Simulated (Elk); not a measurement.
**CaMnSn: which magnetic order is lowest**

A self-consistent run ends on one state, which hangs on the start. Several orders of CaMnSn are started in Elk and their energies compared.

Main program and level: Elk 11.2.3 (patched build); PBE; all-electron APW+lo, Dirac cores, scalar-relativistic bands.

### Step 1. The starting structure

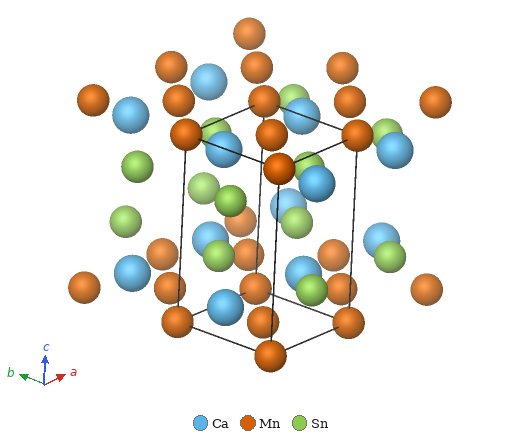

Start, viewed from a free direction; calcium blue, manganese orange, tin green. 2×2×1 cells are drawn. Some periodic images of atoms are drawn too.

### Step 2. Start 1: ferro ++

The parallel start comes first: it fits the smallest cell, keeps the most symmetry and shows whether parallel moments form.

The last three numbers of an atom's line are a seed field in its sphere. It points against the wanted moment and shrinks by the factor reducebf each loop.

Input file elk.in:

```
tasks
  0

xctype
  20

rgkmax
  7.0

nempty
  8

swidth
  0.005

reducebf
  0.5

epsengy
  1e-05

maxscl
  100

lmaxi
  2

spinpol
  .true.

sppath
  './'

avec
  8.47353194282 0.00000000000 0.00000000000
  0.00000000000 8.47353194282 0.00000000000
  0.00000000000 0.00000000000 14.18617401757

atoms
  3
  'Ca.in'
  2
  0.0000000000 0.5000000000 0.1680000000   0.000000 0.000000 0.000000
  0.5000000000 0.0000000000 0.8320000000   0.000000 0.000000 0.000000
  'Mn.in'
  2
  0.0000000000 0.0000000000 0.0000000000   0.000000 0.000000 -0.175000
  0.5000000000 0.5000000000 0.0000000000   0.000000 0.000000 -0.175000
  'Sn.in'
  2
  0.0000000000 0.5000000000 0.7370000000   0.000000 0.000000 0.000000
  0.5000000000 0.0000000000 0.2630000000   0.000000 0.000000 0.000000

ngridk
  6 6 6
```

Launch:

```bash
OMP_NUM_THREADS=4 elk
```

Numbers of over 12 decimals in the logs are rounded to 6 here.

The log of the run:

```text
Warning(init1): few empty states an atom for a second variation :    8.000000000
 they are its basis, with spin, DFT+U, afieldc (12 by default), in Hartree-Fock and RDMFT; 30 and more for pressures

--- INFO.OUT ---
┌─────────────────────────┐
│ Elk code version 11.2.3 │
└─────────────────────────┘

All units are atomic (Hartree, Bohr, etc.)

┌─────────────────────────────────────────────────┐
│ Ground-state run starting from atomic densities │
└─────────────────────────────────────────────────┘

Lattice vectors :
   8.473531943       0.000000000       0.000000000
   0.000000000       8.473531943       0.000000000
   0.000000000       0.000000000       14.18617402

Reciprocal lattice vectors :
  0.7415072427       0.000000000       0.000000000
   0.000000000      0.7415072427       0.000000000
   0.000000000       0.000000000      0.4429090817

Unit cell volume      :    1018.577843
Brillouin zone volume :   0.2435260252

Muffin-tin inner radius fraction :   0.1000000000E-01

Nuclei treated as point charges

Species : 1 (Ca)
 parameters loaded from : Ca.in
 name : calcium
 nuclear charge    :   -20.00000000
 electronic charge :    20.00000000
 atomic mass :    73057.72475
 muffin-tin radius :    2.400000000
 number of radial points in muffin-tin :    993
 inner part over the whole radius :   0.9970789793E-02
 number on inner part of muffin-tin    :    698
 approximate nuclear radius :   0.6614485811E-04
 number of mesh points to nuclear radius :    321
 atomic positions (lattice), magnetic fields (Cartesian) :
  1 :   0.25000000  0.25000000  0.16800000    0.00000000  0.00000000  0.00000000
  2 :  -0.25000000 -0.25000000 -0.16800000    0.00000000  0.00000000  0.00000000

Species : 2 (Mn)
 parameters loaded from : Mn.in
 name : manganese
 nuclear charge    :   -25.00000000
 electronic charge :    25.00000000
 atomic mass :    100145.9370
 muffin-tin radius :    2.400000000
 number of radial points in muffin-tin :    993
 inner part over the whole radius :   0.9953723401E-02
 number on inner part of muffin-tin    :    700
 approximate nuclear radius :   0.7074591925E-04
 number of mesh points to nuclear radius :    330
 atomic positions (lattice), magnetic fields (Cartesian) :
  1 :   0.25000000 -0.25000000  0.00000000    0.00000000  0.00000000 -0.17500000
  2 :  -0.25000000  0.25000000  0.00000000    0.00000000  0.00000000 -0.17500000

Species : 3 (Sn)
 parameters loaded from : Sn.in
 name : tin
 nuclear charge    :   -50.00000000
 electronic charge :    50.00000000
 atomic mass :    216395.0922
 muffin-tin radius :    2.600000000
 number of radial points in muffin-tin :   1193
 inner part over the whole radius :   0.9914297220E-02
 number on inner part of muffin-tin    :    850
 approximate nuclear radius :   0.8828114845E-04
 number of mesh points to nuclear radius :    428
 atomic positions (lattice), magnetic fields (Cartesian) :
  1 :   0.25000000  0.25000000 -0.26300000    0.00000000  0.00000000  0.00000000
  2 :  -0.25000000 -0.25000000  0.26300000    0.00000000  0.00000000  0.00000000

Total number of atoms per unit cell :    6
Total muffin-tin volume :    378.8676964
 ratio of muffin-tin to unit cell volume :   0.3719575278

Spin treatment :
 spin-polarised
 global magnetic field (Cartesian) :    0.000000000       0.000000000       0.000000000
 collinear magnetisation in z-direction

Number of Bravais lattice symmetries :   16
Number of crystal symmetries         :   16
Crystal has inversion symmetry
Real symmetric eigensolver will be used

k-point grid :      6     6     6
k-point offset :    0.000000000       0.000000000       0.000000000
k-point set is reduced with full crystal symmetry group
Total number of k-points :       40

Muffin-tin radius times maximum |G+k| :    7.000000000
 using average radius
Maximum |G+k| for APW functions       :    2.837837838
Maximum (1/2)|G+k|²                   :    4.026661797
Maximum |G| for potential and density :    12.00000000
Constant for pseudocharge density :    8
 order of it for each species :   15  15  15
 order of it for pair densities of each species (exact exchange by exxq0 0: 15) :    9   9  11
Radial integration step length :    1

G-vector grid sizes :     35    35    56
Number of G-vectors :    29755

Maximum angular momentum used for
 APW functions            :    8
 outer part of muffin-tin :    6
 inner part of muffin-tin :    2

Total nuclear charge    :   -190.0000000
Total core charge       :    100.0000000
Total valence charge    :    90.00000000
Total excess charge     :    0.000000000
Total electronic charge :    190.0000000

Effective Wigner radius, rₛ :    1.085718750

Number of empty states         :     48
Total number of valence states :    188
Total number of core states    :    100

Third-order local-orbitals added for an l without core states : T
Total number of local-orbitals :     96

Exchange-correlation functional :     20     0     0
 Perdew-Burke-Ernzerhof, Phys. Rev. Lett. 77, 3865 (1996)
 gradient requirement :    1
 generalised gradient approximation (GGA)

Smearing type :    3
 Fermi-Dirac
Smearing width :   0.5000000000E-02
Effective electronic temperature (K) :    1578.875124

Mixing type :    3
 Broyden mixing, J. Phys. A: Math. Gen. 17, L317 (1984)

Kohn-Sham potential initialised from atomic data

┌──────────────────────────────┐
│ Self-consistent loop started │
└──────────────────────────────┘

┌─────────────────┐
│ Loop number : 1 │
└─────────────────┘

Energies :
 Fermi                       :     0.38176047756045E-01
 sum of occupied eigenvalues :     -9625.6020751239
 electron kinetic            :      16742.983522578
 core electron kinetic       :      15926.741731163
 Coulomb                     :     -32268.473181123
 Coulomb potential           :     -25631.207961475
 nuclear-nuclear             :     -1529.6865290357
 electron-nuclear            :     -35884.964233050
 Hartree                     :      5146.1775809624
 Madelung                    :     -19452.869200386
 xc potential                :     -737.23350112538
 xc effective B-field        :    -0.84060118953549E-01
 external B-field            :      0.000000
 exchange                    :     -501.12167913008
 correlation                 :     -9.365078
 electron entropic           :    -0.14148985874474E-01
 total energy                :     -16035.990564780
 (external B-field energy excluded from total)

Density of states at Fermi energy :    178.2596767
 (states/Hartree/unit cell)

Estimated indirect band gap :   0.7818808301E-03
 from k-point 21 to k-point 18
Estimated direct band gap   :   0.3622484529E-02
 at k-point 8

Charges :
 core                        :    100.0000000
[...]
│ Loop number : 2 │
└─────────────────┘

Energies :
 Fermi                       :     0.46964470159466E-01
 sum of occupied eigenvalues :     -9624.9402622939
 electron kinetic            :      16742.317102519
 core electron kinetic       :      15927.513270778
 Coulomb                     :     -32266.796584748
 Coulomb potential           :     -25636.796225316
 nuclear-nuclear             :     -1529.6865290357
 electron-nuclear            :     -35875.924867579
 Hartree                     :      5138.8148118671
 Madelung                    :     -19448.398472090
 xc potential                :     -730.30431564504
 xc effective B-field        :    -0.98645677972370E-01
 external B-field            :      0.000000
 exchange                    :     -500.77249797021
 correlation                 :     -9.359093
 electron entropic           :    -0.15033847438559E-01
 total energy                :     -16034.626107291
 (external B-field energy excluded from total)

Density of states at Fermi energy :    192.3871185
 (states/Hartree/unit cell)

Estimated indirect band gap :   0.2333041044E-03
 from k-point 32 to k-point 3
Estimated direct band gap   :   0.1384638102E-02
 at k-point 39

Charges :
 core                        :    100.0000000
 valence                     :    90.00000000
 interstitial                :    7.116237154
 muffin-tins (core leakage)
  species : 1 (Ca)
   atom 1                    :    18.52784249     ( -0.1985056262E-06)
   atom 2                    :    18.52784249     ( -0.1985056262E-06)
  species : 2 (Mn)
   atom 1                    :    25.47810499     ( -0.2246775370E-06)
   atom 2                    :    25.47810499     ( -0.2246775370E-06)
  species : 3 (Sn)
   atom 1                    :    47.43593394     (  0.6826927591E-04)
   atom 2                    :    47.43593394     (  0.6826927591E-04)
 total in muffin-tins        :    182.8837628
 total calculated charge     :    189.9995701
 total charge                :    190.0000000
 error                       :   0.4298859713E-03

Moments :
 interstitial                :  -0.3293973078
 muffin-tins
  species : 1 (Ca)
   atom 1                    :  -0.8511730942E-01
   atom 2                    :  -0.8511730942E-01
  species : 2 (Mn)
   atom 1                    :    1.624133803
   atom 2                    :    1.624133803
  species : 3 (Sn)
   atom 1                    :  -0.5140320834E-01
   atom 2                    :  -0.5140320834E-01
 total in muffin-tins        :    2.975226571
 total moment                :    2.645829263

RMS change in Kohn-Sham potential (target) :    3.116067093     (  0.1000000000E-05)
Absolute change in total energy (target)   :    1.364457489     (  0.1000000000E-04)

[... loops 3 to 23 left out ...]

┌──────────────────┐
│ Loop number : 24 │
└──────────────────┘

Energies :
 Fermi                       :     0.180887
 sum of occupied eigenvalues :     -9608.6661619960
 electron kinetic            :      16728.235509929
 core electron kinetic       :      15926.535125352
 Coulomb                     :     -32256.398054428
 Coulomb potential           :     -25675.540302390
 nuclear-nuclear             :     -1529.6865290357
 electron-nuclear            :     -35815.294887451
 Hartree                     :      5088.5833620588
 Madelung                    :     -19418.627903233
 xc potential                :     -661.02721506148
 xc effective B-field        :    -0.334150
 external B-field            :      0.000000
 exchange                    :     -498.65303650704
 correlation                 :     -9.308772
 electron entropic           :    -0.13035686315898E-01
 total energy                :     -16036.137388381
 (external B-field energy excluded from total)

Density of states at Fermi energy :    159.5721295
 (states/Hartree/unit cell)

Estimated indirect band gap :   0.8193921177E-03
 from k-point 15 to k-point 3
Estimated direct band gap   :   0.1504766737E-02
 at k-point 8

Charges :
 core                        :    100.0000000
 valence                     :    90.00000000
 interstitial                :    9.040977210
 muffin-tins (core leakage)
  species : 1 (Ca)
   atom 1                    :    18.45149901     ( -0.1982729589E-06)
   atom 2                    :    18.45149901     ( -0.1982729589E-06)
  species : 2 (Mn)
   atom 1                    :    23.87522846     ( -0.2246774535E-06)
   atom 2                    :    23.87522846     ( -0.2246774535E-06)
  species : 3 (Sn)
   atom 1                    :    48.15278392     (  0.6605235216E-04)
   atom 2                    :    48.15278392     (  0.6605235216E-04)
 total in muffin-tins        :    180.9590228
 total calculated charge     :    189.9996037
 total charge                :    190.0000000
 error                       :   0.3962938738E-03

Moments :
 interstitial                :   0.1319726844
 muffin-tins
  species : 1 (Ca)
   atom 1                    :   0.6255365909E-01
   atom 2                    :   0.6255365909E-01
  species : 2 (Mn)
   atom 1                    :    2.987267527
   atom 2                    :    2.987267527
  species : 3 (Sn)
   atom 1                    :  -0.1041070323
   atom 2                    :  -0.1041070323
 total in muffin-tins        :    5.891428309
 total moment                :    6.023400993

RMS change in Kohn-Sham potential (target) :   0.2676309520E-06 (  0.1000000000E-05)
Absolute change in total energy (target)   :   0.1289650754E-05 (  0.1000000000E-04)

Convergence targets achieved

┌──────────────────┐
│ Loop number : 25 │
└──────────────────┘

Energies :
 Fermi                       :     0.180888
 sum of occupied eigenvalues :     -9608.6661528732
 electron kinetic            :      16728.235526408
 core electron kinetic       :      15926.535135368
 Coulomb                     :     -32256.398065285
 Coulomb potential           :     -25675.540290115
 nuclear-nuclear             :     -1529.6865290357
 electron-nuclear            :     -35815.294919867
 Hartree                     :      5088.5833836177
 Madelung                    :     -19418.627920228
 xc potential                :     -661.02723348334
 xc effective B-field        :    -0.334156
 external B-field            :      0.000000
 exchange                    :     -498.65304050653
 correlation                 :     -9.308771
 electron entropic           :    -0.13035584253226E-01
 total energy                :     -16036.137386358
 (external B-field energy excluded from total)

Density of states at Fermi energy :    159.5705943
 (states/Hartree/unit cell)

Estimated indirect band gap :   0.8206442318E-03
 from k-point 15 to k-point 3
Estimated direct band gap   :   0.1504959241E-02
 at k-point 8

Charges :
 core                        :    100.0000000
 valence                     :    90.00000000
 interstitial                :    9.040976907
 muffin-tins (core leakage)
  species : 1 (Ca)
   atom 1                    :    18.45149896     ( -0.1982732147E-06)
   atom 2                    :    18.45149896     ( -0.1982732147E-06)
  species : 2 (Mn)
   atom 1                    :    23.87522819     ( -0.2246774429E-06)
   atom 2                    :    23.87522819     ( -0.2246774429E-06)
  species : 3 (Sn)
   atom 1                    :    48.15278440     (  0.6605235523E-04)
   atom 2                    :    48.15278440     (  0.6605235523E-04)
 total in muffin-tins        :    180.9590231
 total calculated charge     :    189.9996037
 total charge                :    190.0000000
 error                       :   0.3962965419E-03

Moments :
 interstitial                :   0.1319903215
 muffin-tins
  species : 1 (Ca)
   atom 1                    :   0.6255448753E-01
   atom 2                    :   0.6255448753E-01
  species : 2 (Mn)
   atom 1                    :    2.987293003
   atom 2                    :    2.987293003
  species : 3 (Sn)
   atom 1                    :  -0.1041033692
   atom 2                    :  -0.1041033692
 total in muffin-tins        :    5.891488244
 total moment                :    6.023478565

┌──────────────────────────────┐
│ Self-consistent loop stopped │
└──────────────────────────────┘

Wrote STATE.OUT
```

Elapsed: 7.1 min, on 4 threads of Arm Neoverse V1, shared host; peak memory 0.59 GiB; 28 min of CPU time.

Spin moment in the muffin-tin sphere by atom:

| atom | spin moment in the muffin-tin sphere (μB) |
| --- | --- |
| Ca1 | 0.06 |
| Ca2 | 0.06 |
| Mn3 | 2.99 |
| Mn4 | 2.99 |
| Sn5 | -0.10 |
| Sn6 | -0.10 |

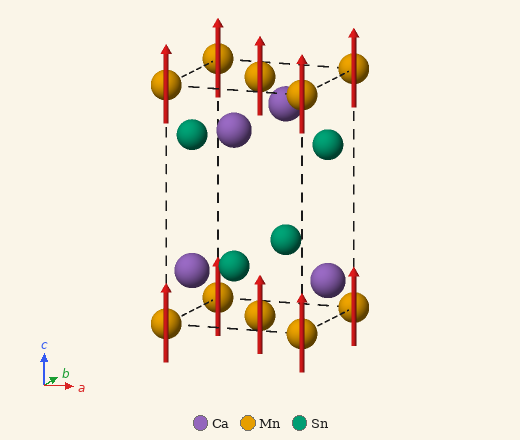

Spin moment in the muffin-tin sphere as arrows, the longest 2.99 μB. Up and down stand for the sign. Arrows give size and sign along the axis of quantisation, drawn up and down the page. Some periodic images of atoms are drawn too.

Read from the output:

```yaml
density_of_states_at_the_fermi_level: 5.864 states/eV/cell
moment_between_the_spheres: 0.1320 μB
magnetization: 6.023 μB
final_state: ferromagnetic
```

After 25 cycles the largest moment stands at 2.99 μB.

[end of part 1 of 3]

[Logs and program files are shortened in this print: banners, set-up blocks, solver, clock and traceback lines can be left out without a mark of their own.]

[Logs are printed without paths, hosts, clocks, repeated set-up lines and the standing remarks that a program may print on its own settings, such as how far it seeks lower states.]

[Hosts, paths, dates, database ids (printed as entryN), source tags and the programs' standing remarks are cut or masked in the printed files.]

[Where a cell is said to come from a database of computed structures, the database is the Materials Project.]
